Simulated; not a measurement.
# Bilayer HfNBr: bands and energy distribution curves

Two sheets of HfNBr, cut from the crystal (space group Pmmn), with relaxed atoms (a = 3.522 Å and b = 4.083 Å in the plane). On the left, the states along lines of the zone; on the right, cuts at fixed wave vector, each scaled to its own maximum. Calculated with the PBEsol functional (a plane-wave cutoff of 420 eV and 8 × 6 × 1 k-points). Zero is the highest filled state on the path.

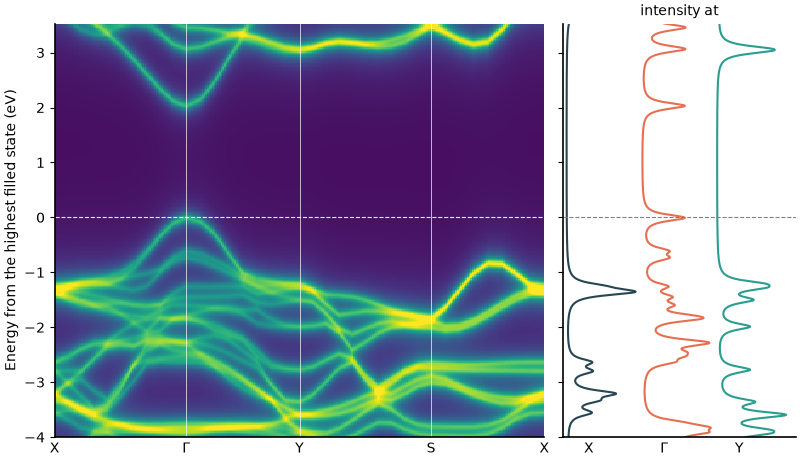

**At which energies does the curve at Γ peak, counting down from zero?** At −0.01, −0.62 and −0.73 eV (and deeper ones).

**Is this a metal or does it have a gap?** The gap on the path is 2.03 eV and direct, at Γ.

For this picture levels are drawn 140 meV wide (full width at half height), and joined by number between the computed points, so a crossing can look like a narrow gap; bright means much weight. Intensities here are pure spectral weight; light polarisation and matrix elements would change them. Photoemission itself sees only the part below zero. Whether HfNBr takes this crystal structure at room conditions isn't tested here. Gaps from this functional are too small as a rule. Spin–orbit coupling is left out; a second run with it takes the gap on the mesh from 2.03 to 2.04 eV.

Run time: 35 s on 4 threads of Intel Xeon at 2.70GHz, shared host (SCF, states at listed k-points and DOS, PBEsol, HfBrN, 12 atoms, k-mesh 8×6×1, cutoff 420 eV).
